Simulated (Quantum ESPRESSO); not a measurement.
# Infrared and Raman spectrum of ZrO₂ from first principles

ZrO₂ (space group Fm3̄m, No. 225), a = 5.024 Å. The modes were computed with LDA in Quantum ESPRESSO (a plane-wave cutoff of 1143 eV and 8 × 8 × 8 k-points), at the computed lattice constants. Each line is drawn with a width of 8 cm⁻¹, chosen for the plot; the lines are those of transverse modes, and the longitudinal ones of polar modes lie higher.

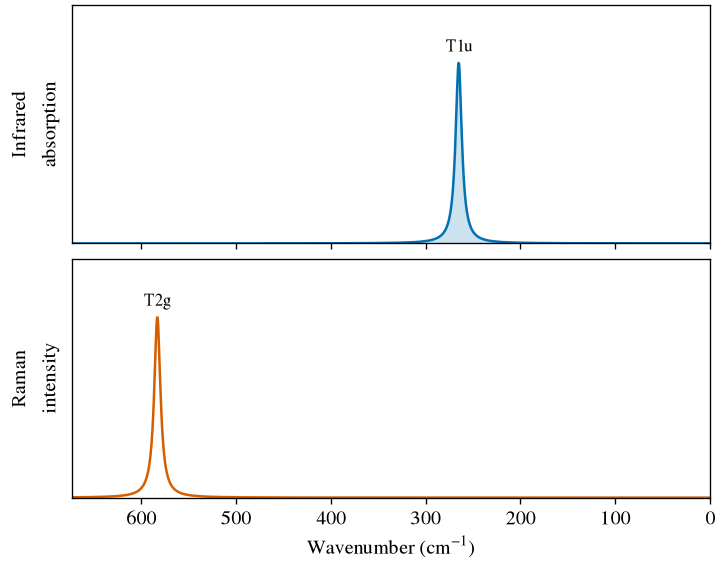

Of the 9 modes at the zone centre three are acoustic. The other 6 lie at two frequencies. Only the T1u mode at 265.0 cm⁻¹ shows in the infrared spectrum. Only the T2g mode at 582.8 cm⁻¹ shows in the Raman spectrum. No mode appears in both spectra, as must be in a crystal with inversion symmetry.

| frequency (cm⁻¹) | modes | symmetry | infrared (strongest = 100) | Raman (strongest = 100) |
| --- | --- | --- | --- | --- |
| 265.0 | 3 | T1u | 100 | 0 |
| 582.8 | 3 | T2g | 0 | 100 |

Pure ZrO₂ takes this form only at high temperature.

Measured cost of this study's runs, whether or not they are used above (LDA, ZrO2, 3 atoms, k-mesh 8×8×8, cutoff 84 Ry), on shared hosts:

| program | run | hardware | wall time |
| --- | --- | --- | --- |
| Quantum ESPRESSO's pw.x | SCF | 4 MPI ranks of Intel Xeon at 2.70GHz | 9.9 s |
| Quantum ESPRESSO's ph.x | phonons by linear response | 4 MPI ranks of Intel Xeon at 2.70GHz | 7.3 min |
| Quantum ESPRESSO's dynmat.x | zone-centre modes, IR and Raman | 1 thread of Intel Xeon at 2.70GHz | 0.7 s |

Each time is that of one step. Some steps read the files of earlier runs, which need not all be listed here.

[This study's Quantum ESPRESSO runs used a patched development version (8.0dev).]
